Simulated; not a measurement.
**Si2H4 (triplet): one geometry, many settings at distance Si1–H5 along a hydrogen transfer = 1.848 Å**

Aim: run Si2H4 (triplet) at one geometry under a spread of methods and options, and see what each costs and gives.

Method: the settings change from run to run; program: unnamed code, Gaussian basis.

10 further runs of the same task are left out: 10 that didn't finish.

## Step 1: The geometry

The geometry derives from fragments relaxed apart (PBE0/def2-TZVP) and kept rigid, so it is no stationary point. A hydrogen atom is moved between rigid fragments.

6 atoms, charge 0, spin multiplicity 3.

Atoms are counted from 1 here; the program's logs count them from 0.

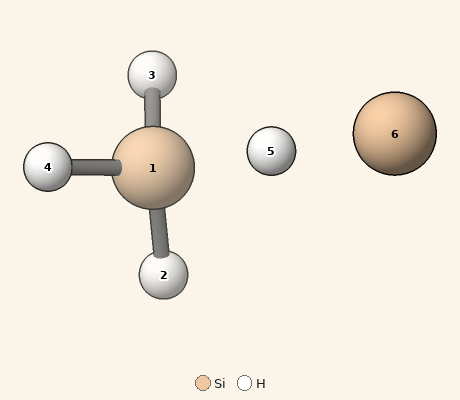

The geometry (silicon light orange, hydrogen white); atoms are numbered from 1 in the order of the file.

## Step 2: BCCD(T) on UHF/STO-3G

Contents of in.yaml:

```yaml
crystal:
  periodic: [false, false, false]
  atoms:
    - {symbol: Si, position_ang: [-1.766246, 0.000000, 0.000000]}
    - {symbol: H, position_ang: [-2.261117, 1.399708, 0.000000]}
    - {symbol: H, position_ang: [-2.261117, -0.699854, 1.212183]}
    - {symbol: H, position_ang: [-2.261117, -0.699854, -1.212182]}
    - {symbol: H, position_ang: [0.081754, 0.000000, 0.000000]}
    - {symbol: Si, position_ang: [2.006754, 0.000000, 0.000000]}
basis:
  gaussian: {orbitals: STO-3G}
magnetization: {spin_polarized: true, initial_magnetization: 2}
correlation: {method: bccd_t, electrons: all}
accuracy: high
output: {forces: true}
```

On the command line:

```
> dft run in.yaml --threads 1 --pin off --events-out ev --progress --plain --max-ram 2393MiB
```

Output:

```text
Functional definition: HF
  name "HF"
  cite "Fock, Z. Phys. 61, 126 (1930) doi:10.1007/BF01340294"
  parent pbe
  exchange = exact_x
  correlation = 0
365 factors; integrals over basis functions are off by at most 1.9e-8 eV
mean field evaluation 1: about -15600.1946 eV, gradient 5.8e0 eV
mean field evaluation 2: about -15600.2161 eV, gradient 5.8e0 eV
mean field evaluation 4: about -15600.8695 eV, gradient 1.2e0 eV
mean field evaluation 8: about -15600.9083 eV, gradient 5.3e-2 eV
mean field evaluation 16: about -15600.7160 eV, gradient 2.6e0 eV
mean field evaluation 32: about -15600.9084 eV, gradient 3.1e-7 eV
mean field evaluation 64: about -15600.9084 eV, gradient 2.8e-8 eV
mean field evaluation 96: about -15600.7753 eV, gradient 2.3e-1 eV
mean field evaluation 128: about -15600.9084 eV, gradient 8.3e-4 eV
mean field -15600.90835265 eV, -573.3228072843 hartree, gradient 2.5e-8 eV, S^2 2.059937; 10 other end points of the search recorded, 0 dependent functions left out
determinant -15600.90835265 eV, -573.3228072843 hartree, with singles and doubles -15603.59623282 eV, -573.4215850588 hartree
determinant -15600.77758032 eV, -573.3180014900 hartree, with singles and doubles -15603.52684794 eV, -573.4190352115 hartree
determinant -15600.90835265 eV, -573.3228072843 hartree, with singles and doubles -15603.59626507 eV, -573.4215862440 hartree
determinant -15600.77758032 eV, -573.3180014900 hartree, with singles and doubles -15603.52723577 eV, -573.4190494638 hartree
reference -15600.90835265 eV, -573.3228072843 hartree; 17, 15 occupied and 5, 7 virtual orbitals, 365 factors
second order -1.72348853 eV of doubles, -0.00000000 eV of singles
cycle   1  -2.68984855 eV  change   -1.9e-3 eV  update   4.5e-3
cycle   2  -2.68650273 eV  change    3.3e-3 eV  update   2.3e-3
cycle   3  -2.68644809 eV  change    5.5e-5 eV  update   8.0e-4
cycle   4  -2.68733147 eV  change   -8.8e-4 eV  update   3.0e-4
cycle   5  -2.68744089 eV  change   -1.1e-4 eV  update   1.0e-4
cycle   6  -2.68741545 eV  change    2.5e-5 eV  update   4.0e-5
cycle   7  -2.68738967 eV  change    2.6e-5 eV  update   1.8e-5
cycle   8  -2.68737286 eV  change    1.7e-5 eV  update   7.9e-6
cycle   9  -2.68736905 eV  change    3.8e-6 eV  update   2.3e-6
cycle  10  -2.68736831 eV  change    7.4e-7 eV  update   7.8e-7
cycle  11  -2.68736790 eV  change    4.2e-7 eV  update   4.3e-7
cycle  12  -2.68736793 eV  change   -3.6e-8 eV  update   2.1e-7
cycle  13  -2.68736801 eV  change   -7.6e-8 eV  update   7.1e-8
cycle  14  -2.68736801 eV  change   6.8e-10 eV  update   3.4e-8
cycle  15  -2.68736800 eV  change    1.1e-8 eV  update   2.2e-8
cycle  16  -2.68736738 eV  change    6.2e-7 eV  update   9.1e-8
cycle  17  -2.68736712 eV  change    2.6e-7 eV  update   3.6e-8
cycle  18  -2.68736707 eV  change    4.9e-8 eV  update   1.7e-8
cycle  19  -2.68736706 eV  change    5.6e-9 eV  update   1.4e-8
cycle  20  -2.68736706 eV  change   -1.4e-9 eV  update   1.2e-8
cycle  21  -2.68736706 eV  change   -2.0e-9 eV  update   1.2e-8
cycle  22  -2.68736707 eV  change   -2.6e-9 eV  update   1.1e-8
cycle  23  -2.68736707 eV  change   -1.7e-9 eV  update   9.2e-9
cycle  24  -2.68736707 eV  change   9.6e-10 eV  update   5.5e-9
cycle  25  -2.68736707 eV  change    2.0e-9 eV  update   2.4e-9
cycle  26  -2.68736706 eV  change    1.4e-9 eV  update  9.6e-10
perturbative correction -0.02188877 eV, -0.0008043975 hartree
the calculation of the forces begins
Total energy: -15603.61760848 eV, -573.4223705999 hartree
Atom 0 at    -1.766246     0.000000     0.000000 Å, force     2.222577    -0.001060     0.000000 eV/Å
Atom 1 at    -2.261117     1.399708     0.000000 Å, force     0.085210    -0.817076    -0.000000 eV/Å
Atom 2 at    -2.261117    -0.699854     1.212183 Å, force     0.082966     0.408628    -0.709185 eV/Å
Atom 3 at    -2.261117    -0.699854    -1.212182 Å, force     0.082966     0.408628     0.709185 eV/Å
Atom 4 at     0.081754     0.000000     0.000000 Å, force    -2.154051     0.000046    -0.000000 eV/Å
Atom 5 at     2.006754     0.000000     0.000000 Å, force    -0.319668     0.000834    -0.000000 eV/Å
Dipole moment:     0.345922    -0.000147    -0.000000 e Å
```

Run time: 5.5 s. Hardware: 1 thread of Arm Neoverse V2, shared host.

From the report: ⟨S²⟩ of the determinant 2.060 (pure triplet: 2.00); correlation -2.7093 eV; largest double amplitude 0.10.

## Step 3: BCCD on UHF/def2-SVP

Edit in.yaml of step 2 so:

```diff
@@ -10,6 +10,5 @@
 basis:
-  gaussian: {orbitals: STO-3G}
+  gaussian: {orbitals: def2-SVP}
 magnetization: {spin_polarized: true, initial_magnetization: 2}
-correlation: {method: bccd_t, electrons: all}
-accuracy: high
-output: {forces: true}
+correlation: {method: bccd, electrons: outside_noble_gas}
+scf: {omitted_lower_state_checks: [cluster_reference]}
```

The command is unchanged.

Output:

```text
Functional definition: HF
  name "HF"
  cite "Fock, Z. Phys. 61, 126 (1930) doi:10.1007/BF01340294"
  parent pbe
  exchange = exact_x
  correlation = 0
these checks for a lower state are left out or cut short: cluster_reference
541 factors; integrals over basis functions are off by at most 1.9e-3 eV
mean field evaluation 1: about -15777.5072 eV, gradient 8.3e0 eV
mean field evaluation 2: about -15777.5076 eV, gradient 8.3e0 eV
mean field evaluation 4: about -15778.6506 eV, gradient 1.2e0 eV
mean field evaluation 8: about -15778.6925 eV, gradient 1.7e-3 eV
mean field evaluation 16: about -15778.6925 eV, gradient 4.2e-4 eV
mean field evaluation 32: about -15778.6805 eV, gradient 7.4e-1 eV
mean field evaluation 64: about -15778.6925 eV, gradient 1.4e-2 eV
mean field -15779.28656252 eV, -579.8780855879 hartree, gradient 2.1e-6 eV, S^2 2.020840; 9 other end points of the search recorded, 0 dependent functions left out
10 core orbitals not correlated: weight in the atoms' cores, before any rotation towards them, 1.000 or more for the frozen orbitals, at most 0.000 for the correlated occupied ones
reference -15779.28656252 eV, -579.8780855879 hartree; 7, 5 occupied and 39, 41 virtual orbitals, 541 factors
second order -4.52548830 eV of doubles, -0.00000000 eV of singles
cycle   1  -5.44730931 eV  change   -9.2e-1 eV  update   7.8e-2
cycle   2  -5.79160885 eV  change   -3.4e-1 eV  update   3.0e-2
cycle   3  -5.80660406 eV  change   -1.5e-2 eV  update   1.0e-2
cycle   4  -5.80477631 eV  change    1.8e-3 eV  update   4.5e-3
cycle   5  -5.80453678 eV  change    2.4e-4 eV  update   2.3e-3
cycle   6  -5.80382960 eV  change    7.1e-4 eV  update   1.1e-3
cycle   7  -5.80400381 eV  change   -1.7e-4 eV  update   5.9e-4
cycle   8  -5.80430876 eV  change   -3.0e-4 eV  update   2.8e-4
cycle   9  -5.80418111 eV  change    1.3e-4 eV  update   1.2e-4
cycle  10  -5.80417611 eV  change    5.0e-6 eV  update   5.5e-5
cycle  11  -5.80417405 eV  change    2.1e-6 eV  update   2.4e-5
cycle  12  -5.80417949 eV  change   -5.4e-6 eV  update   9.0e-6
Total energy: -15785.09074201 eV, -580.0913852500 hartree
Checks for a lower state left out: cluster_reference
```

Wall time 2.4 s (1 thread of Arm Neoverse V2, shared host).

From the report: ⟨S²⟩ of the determinant 2.021 (pure triplet: 2.00); correlation -5.8042 eV; largest double amplitude 0.09.

## Step 4: HF/6-31G*

Edit in.yaml of step 3 so:

```diff
@@ -10,5 +10,6 @@
 basis:
-  gaussian: {orbitals: def2-SVP}
-magnetization: {spin_polarized: true, initial_magnetization: 2}
-correlation: {method: bccd, electrons: outside_noble_gas}
-scf: {omitted_lower_state_checks: [cluster_reference]}
+  gaussian: {orbitals: "6-31G*"}
+magnetization: {spin_polarized: false, initial_magnetization: 2}
+hamiltonian: {xc: hf}
+accuracy: high
+output: {orbitals: {seedname: orbitals}}
```

Launched as before.

Output:

```text
Functional definition: HF
  name "HF"
  cite "Fock, Z. Phys. 61, 126 (1930) doi:10.1007/BF01340294"
  parent pbe
  exchange = exact_x
  correlation = 0
895 factors; integrals over basis functions are off by at most 3.4e-9 eV
mean field evaluation 1: about -15782.3156 eV, gradient 1.1e1 eV
mean field evaluation 2: about -15782.3422 eV, gradient 1.1e1 eV
mean field evaluation 4: about -15783.2552 eV, gradient 6.9e-1 eV
mean field evaluation 8: about -15783.2577 eV, gradient 2.4e-2 eV
mean field evaluation 16: about -15737.4002 eV, gradient 3.9e1 eV
mean field evaluation 32: about -15782.5246 eV, gradient 6.0e-1 eV
mean field evaluation 64: about -15782.5244 eV, gradient 6.0e-1 eV
mean field evaluation 96: about -15782.4938 eV, gradient 1.2e0 eV
mean field -15783.25769732 eV, -580.0240221004 hartree, gradient 6.0e-8 eV, S^2 2.000000; 2 other end points of the search recorded, 0 dependent functions left out
reference -15783.25769732 eV, -580.0240221004 hartree; 17, 15 occupied and 29, 31 virtual orbitals, 895 factors
Total energy: -15783.25769732 eV, -580.0240221004 hartree
```

Run time: 0.96 s. Hardware: 1 thread of Arm Neoverse V2, shared host.

## Step 5: MRCISD+Q(6,5)/STO-3G

Edit in.yaml of step 4 so:

```diff
@@ -10,6 +10,5 @@
 basis:
-  gaussian: {orbitals: "6-31G*"}
+  gaussian: {orbitals: STO-3G, point_charges: [{charge: -1.00, position_ang: [5.119, 0.358, -0.270]}]}
 magnetization: {spin_polarized: false, initial_magnetization: 2}
-hamiltonian: {xc: hf}
+correlation: {method: fic_mrcisd_q, electrons: outside_noble_gas, active_space: {window: {electrons: 6, orbitals: 5}}}
 accuracy: high
-output: {orbitals: {seedname: orbitals}}
```

Launched as before.

Output:

```text
Functional definition: HF
  name "HF"
  cite "Fock, Z. Phys. 61, 126 (1930) doi:10.1007/BF01340294"
  parent pbe
  exchange = exact_x
  correlation = 0
365 factors; integrals over basis functions are off by at most 7.4e-9 eV
mean field evaluation 1: about -15600.4186 eV, gradient 6.5e0 eV
mean field evaluation 2: about -15600.4507 eV, gradient 6.4e0 eV
mean field evaluation 4: about -15600.9829 eV, gradient 8.5e-1 eV
mean field evaluation 8: about -15601.0266 eV, gradient 1.2e-1 eV
mean field evaluation 16: about -15601.0278 eV, gradient 7.7e-7 eV
mean field evaluation 32: about -15601.0278 eV, gradient 7.4e-3 eV
mean field evaluation 64: about -15601.0054 eV, gradient 2.5e-2 eV
mean field -15601.02779617 eV, -573.3271967529 hartree, gradient 1.7e-8 eV, S^2 2.000000; 8 other end points of the search recorded, 0 dependent functions left out
reference -15601.02779617 eV, -573.3271967529 hartree; 17, 15 occupied and 5, 7 virtual orbitals, 365 factors
state -15601.87660379 eV, -573.3583898577 hartree
contracted CI cycle   1: correlation 0.00000000 eV, 0.0000000000 hartree, residual 7.85e0 eV
contracted CI cycle   2: correlation -1.71960994 eV, -0.0631944995 hartree, residual 1.62e0 eV
contracted CI cycle   3: correlation -1.79705498 eV, -0.0660405523 hartree, residual 4.63e-1 eV
contracted CI cycle   4: correlation -1.80448351 eV, -0.0663135460 hartree, residual 1.39e-1 eV
contracted CI cycle   5: correlation -1.80507578 eV, -0.0663353115 hartree, residual 5.05e-2 eV
contracted CI cycle   6: correlation -1.80522907 eV, -0.0663409446 hartree, residual 2.94e-2 eV
contracted CI cycle   7: correlation -1.80526563 eV, -0.0663422882 hartree, residual 1.69e-2 eV
contracted CI cycle   8: correlation -1.80528072 eV, -0.0663428428 hartree, residual 1.18e-2 eV
contracted CI cycle   9: correlation -1.80528849 eV, -0.0663431285 hartree, residual 6.82e-3 eV
contracted CI cycle  10: correlation -1.80528985 eV, -0.0663431783 hartree, residual 2.83e-3 eV
contracted CI cycle  11: correlation -1.80529006 eV, -0.0663431860 hartree, residual 9.06e-4 eV
contracted CI cycle  12: correlation -1.80529008 eV, -0.0663431867 hartree, residual 2.94e-4 eV
contracted CI cycle  13: correlation -1.80529008 eV, -0.0663431868 hartree, residual 7.93e-5 eV
contracted CI cycle  14: correlation -1.80529008 eV, -0.0663431868 hartree, residual 2.15e-5 eV
contracted CI cycle  15: correlation -1.80529008 eV, -0.0663431868 hartree, residual 7.30e-6 eV
state -15601.87660379 eV, -573.3583898577 hartree; corrected -15603.78680151 eV, -573.4285883291 hartree
Total energy: -15603.78680151 eV, -573.4285883291 hartree
```

Wall time 0.87 s (1 thread of Arm Neoverse V2, shared host).

From the report: 100 determinants; active occupations 2.00, 1.95, 1.00, 1.00, 0.05.

(Part 1 of 2 ends here.)
